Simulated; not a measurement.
# LaRu₃Si₂: a superstructure and its bands

LaRu₃Si₂, hexagonal, space group P6₃/m (No. 176), with a = 5.676 Å and c = 7.120 Å. Its primitive cell is twice as large as that of a simpler lattice with six atoms a cell, if the small shifts of its atoms are ignored. Each dot is a state; its area is the share of a small-cell state that it holds at that k. Calculated with the LDA+U functional (a plane-wave cutoff of 420 eV and 6 × 6 × 6 k-points). Zero is the Fermi level. Labels are those of the small cell's zone, taken as ideal.

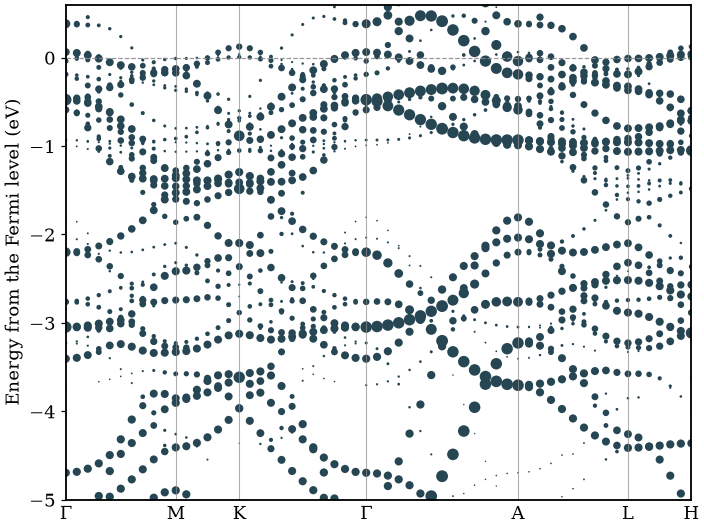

Levels that hold at least 0.8 of a state, those at one energy counted together, carry 63 % of the filled weight down to −5.0 eV, fragments under one half 16 %. Some bands run through, others break up into pieces. Deeper bands aren't counted, and may be mixed less or more.

At this cell the functional itself gives a pressure of −5 GPa. Spin–orbit coupling is left out.

Measured cost: 60 s on 4 threads of Arm Neoverse V2, shared host (SCF, states at listed k-points, bands and DOS, LDA+U, LaSi2Ru3, 12 atoms, k-mesh 6×6×6, cutoff 420 eV, dense mesh 12×12×8).
